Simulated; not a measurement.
# Single-point calculation of ZrH

The run: single-point calculation of ZrH (Pmm2, 4 atoms in the cell). Method and program: DFT PBE, scalar-relativistic, plane waves, PAW, no spin polarisation.

The structure derives from an entry of the Crystallography Open Database. Figures and captions count atoms from 1; the log counts them from 0 in places.

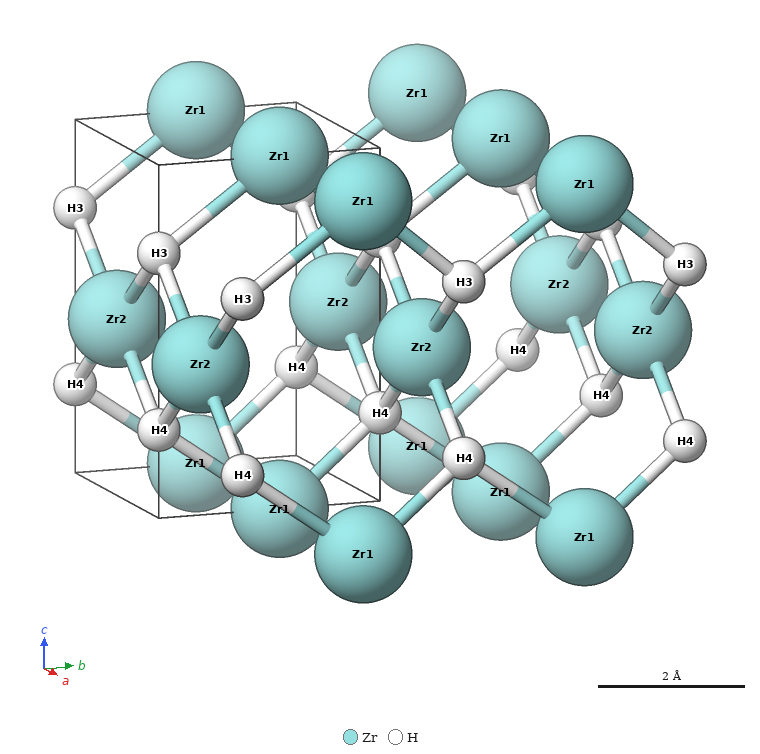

*The structure (ball-and-stick view of the cell of the calculation, repeated 2 × 2 × 1, seen slightly off an axis; atoms are numbered from 1 in the order of the input).*

### Summary

| quantity | value |
| --- | --- |
| outcome | converged |
| space group (tolerance 0.01 Å) | Pmm2 (25) |
| electrons treated | 26 |
| free energy | −8401.0293 eV |
| Fermi energy | 12.807 eV |
| gap on the k-point mesh | none (metallic) |
| pressure | 2.00 GPa |
| largest force (length of the vector) | 1.537 eV/Å |
| hardware | 1 thread of Arm Neoverse N1, 98 GiB of memory available, shared host |
| wall time | 62 s |
| peak memory | 0.42 GiB |

### The input
```yaml
crystal:
  lattice:
    - [3.2427916985, 0.0, 0.0]
    - [0.0, 3.2427916985, 0.0]
    - [0.0, 0.0, 4.948]
  atoms:
    - { symbol: Zr, position: [0.0, 0.5462564401, 0.0] }
    - { symbol: Zr, position: [0.5, 0.0, 0.5] }
    - { symbol: H, position: [0.0, 0.0, 0.75] }
    - { symbol: H, position: [0.0, 0.0, 0.25] }
basis:
  ecutwfc: 420
  fft_grid_basis: typed
kpoints:
  mp_grid: { grid: [10, 10, 8] }
hamiltonian:
  xc: pbe
  pseudopotentials: { kind: paw }
scf:
  occupations: { method: gaussian, width: 0.05 }
output:
  forces: true
  stress: true
  eigenvalues: true
  bader: true
  write_density: true
  volumetric_format: npy
```

Run as:
```bash
dft run input.yaml --threads 1 --pin off --max-ram 2560MiB --backend cpu --events-out ev --progress --plain --runs-dir out
```

### Output
```
Engine: dft, aarch64-unknown-linux-gnu
Pseudopotentials: kind: paw
Pseudopotential: Zr, paw, valence charge 12, recommended cutoff 420 eV (normal), Zr.paw
Pseudopotential: H, paw, valence charge 1, recommended cutoff 420 eV (normal), H.paw
Functional definition: PBE
  parameter kappa = 0.804
  parameter beta = 0.06672455060314922
  exchange = pbe_x(kappa = kappa, mu = beta*pi^2/3)
  correlation = pbe_c(beta = beta)
Crystal: 4 atoms, lattice volume = 52.032 Å³
Basis set: ecut = 420 eV, 1025 PW (Γ), exchange–correlation on 48×48×72 points (8 copies of the dense FFT grid, shifted against one another)
Bands: 17, of which v1, the nominal top of the filled ones, is band 13 counted from 1 (12 counted from 0)
Symmetry: 4 space group operations
Space group: Pmm2 (ITA 25), of the structure as read, at distance tolerance 3.7e-5 Å
k-points: 180 of 800 (time reversal used)
Non-local potential: Zr, projectors of the file, l = 0: 3, l = 1: 2, l = 2: 2, l = 3: 2
Non-local potential: H, projectors of the file, l = 0: 2, l = 1: 1
PAW form: soft (Blöchl's): semilocal exchange-correlation on the pseudo side does not see the compensation charge
PAW one-centre angular grid: Zr, 590 points (default); XC on 64 Gauss nodes
PAW one-centre angular grid: H, 110 points (default); XC on 64 Gauss nodes
Initial density: superposition of atomic densities (neutral atoms: chi_scale 0, normalization atom), corrected by the library's trained network
Initial wavefunctions: pseudopotential atomic-orbital guess
Functional: x = pbe(κ = 0.804, μ = 0.2195149727645171), c = pbe(β = 0.06672455060314922)
SCF iter   1: F=—  HF=-8401.033050 eV  |F-HF|=—  |Δ(HF+E_count)|=         —  Δρ=6.97e-3  dr2=2.21e-2  ethr=1.77e-3  ⟨swp⟩=4.6  Hψ=12712  notcnv=0
preconditioner: auto → Kerker (q_TF=auto, 2.430 Å⁻¹)  [metal: Δε(μ)=0.012 eV  Ē_g=4.938 eV  σ=0.050 eV  W_gap=0.14  n_scr=14 (ndim 8)  ℏωp=16.3 eV  f_vac=0.000  D(μ)=1.77/eV (n_scr^D=14)]
SCF iter   2: F=—  HF=-8401.030696 eV  |F-HF|=—  |Δ(HF+E_count)|=   2.35e-3  Δρ=4.19e-3  dr2=8.48e-3  ethr=8.48e-5  ⟨swp⟩=1.1  Hψ=4509  notcnv=0
SCF iter   3: F=—  HF=-8401.029381 eV  |F-HF|=—  |Δ(HF+E_count)|=   1.31e-3  Δρ=7.38e-4  dr2=4.84e-4  ethr=3.26e-5  ⟨swp⟩=2.0  Hψ=3507  notcnv=0
SCF iter   4: F=—  HF=-8401.029305 eV  |F-HF|=—  |Δ(HF+E_count)|=   7.67e-5  Δρ=2.96e-4  dr2=4.95e-5  ethr=1.86e-6  ⟨swp⟩=1.9  Hψ=3479  notcnv=0
SCF iter   5: F=—  HF=-8401.029304 eV  |F-HF|=—  |Δ(HF+E_count)|=   9.26e-7  Δρ=7.20e-5  dr2=2.37e-6  ethr=1.90e-7  ⟨swp⟩=2.0  Hψ=3519  notcnv=0
SCF iter   6: F=-8401.029304 eV  HF=-8401.029304 eV  |F-HF|=1.88e-8  |Δ(HF+E_count)|=   1.92e-7  Δρ=1.29e-5  dr2=5.31e-8  ethr=3.85e-10  ⟨swp⟩=3.1  Hψ=12536  notcnv=0
SCF 1 converged in 6 iterations: F = -8401.029304 eV  dr2 = 5.31e-8
  greatest PAW one-centre occupation: 0.996 electrons in one spin orbital (limit 2), on the Zr atom at site 0 (counted from 0), in its partial waves of l = 0
```

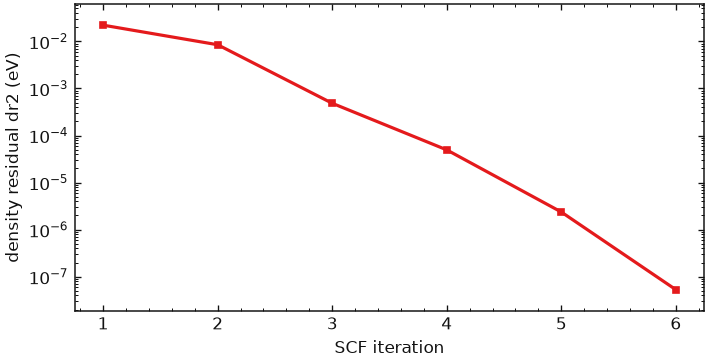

*Convergence of the self-consistent field: density residual dr2 against the SCF iteration.*

The residual falls at every step.

```
SCF converged after 6 iterations
Free energy (F): -8401.029304 eV
Harris-Foulkes:  -8401.029304 eV  (|F-HF|=1.88e-8)
Internal energy: -8401.026942 eV  (E = F + TS)
E sigma→0 (E₀):  -8401.028123 eV
Entropy (-TS):   -0.002362 eV (-0.591 meV/atom)
Fermi energy:    12.807368 eV
--- Per-component energies (eV) ---
  E_band       = -217.253055
  E_kinetic    = 695.750781
  E_local      = -1323.875317  (includes V_loc(G=0)·N_el)
  E_nonlocal   = 161.653425
  E_hartree    = 409.049489
  E_xc         = -342.847054
  E_vxc        = -407.197513  (∫ρ·V_xc dr)
  E_paw        = -5908.796649  (= ΣΔE_a)
  E_vpaw       = -161.677911  (= ΣTr[D̂ρ^β])
  E_aug_tail   = -0.002521  (compensation charges beyond the density's cutoff)
  E_ewald      = -2091.959095
  E_smearing   = -0.002362  (= −TS)
  E_closure    = 0.000000  (closes the sum)
  Σ components = -8401.029304   (vs F -8401.029304, Δ=0.00e0)
--- Forces (eV/Å), atoms counted from 1 ---
  atom   1  Zr     0.00000000    -1.53658785     0.00000000
  atom   2  Zr     0.00000000     0.29000006     0.00000000
  atom   3  H      0.00000000     0.62330131    -0.19295363
  atom   4  H      0.00000000     0.62330131     0.19295363
  max |Σ_I F_I| component: 1.48e-5 eV/Å
--- Stress (GPa, compression-positive) ---
        0.192261       0.000000       0.000000
        0.000000       2.076755       0.000000
        0.000000       0.000000       3.742502
  P = ⅓ Tr σ = 2.0038 GPa (20.038 kbar)
--- Band table (eV; the first three rows and the last of 180) ---
  k-point 0: bands = ["-36.1279", "-36.0095", "-14.5034", "-14.0160", "-13.9928", "-13.7887", "-13.7841", "-13.7581", "4.2964", "9.1975", "9.8076", "9.9248", "12.8273", "13.4574", "13.5570", "15.0384", "16.1584"]
  k-point 1: bands = ["-36.1241", "-36.0134", "-14.4787", "-14.0101", "-13.9882", "-13.8162", "-13.7903", "-13.7642", "4.4188", "8.6567", "9.9999", "10.2368", "12.7845", "13.5442", "13.6464", "14.8190", "16.1895"]
  k-point 2: bands = ["-36.1135", "-36.0242", "-14.4077", "-13.9947", "-13.9815", "-13.8874", "-13.8073", "-13.7802", "4.7767", "7.8083", "10.2422", "10.7823", "12.6047", "13.8006", "13.9090", "14.2459", "16.2146"]
  k-point 179: bands = ["-36.0062", "-35.9622", "-14.4699", "-14.4191", "-14.2354", "-14.2188", "-14.0144", "-13.9910", "7.2806", "7.2867", "10.8412", "10.8465", "12.4210", "12.5069", "14.4395", "14.4774", "17.8423"]
--- Bader charges: 4 sites ---
  site symbol  charge [e]  shift [e]
     0     Zr      0.8584     0.0005
     1     Zr      0.8065     0.0006
     2      H     -0.8324     0.0006
     3      H     -0.8324     0.0006
  estimated error of the sums over rays = 7.0e-4 e
```

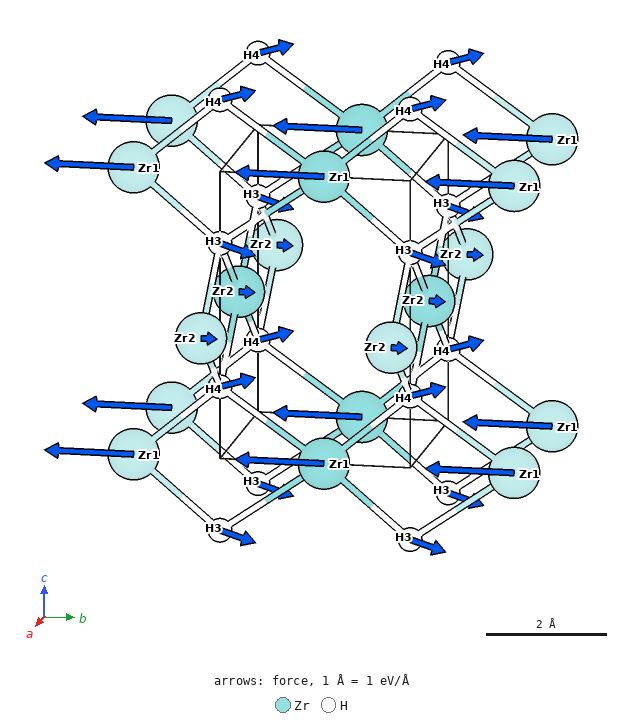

*Forces on the atoms as blue arrows (ball-and-stick view of the cell of the calculation, seen slightly off an axis; neighbours outside the cell are drawn fainter; atoms are numbered from 1 in the order of the input).*

The largest act on Zr1 (1.54 eV/Å); H3, H4 (0.65 eV/Å). The geometry is not a stationary point of this energy.

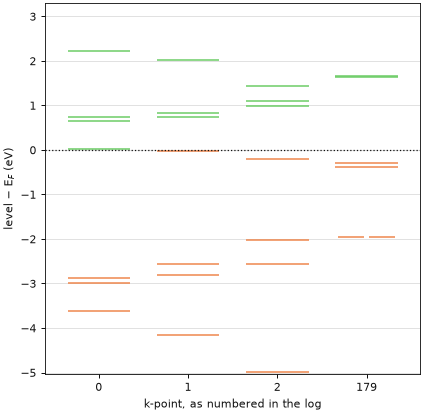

*Kohn–Sham levels near the Fermi level (dotted) at the few k-points that the log prints; levels within 0.02 eV of each other stand side by side.*

The system is metallic on the full mesh.
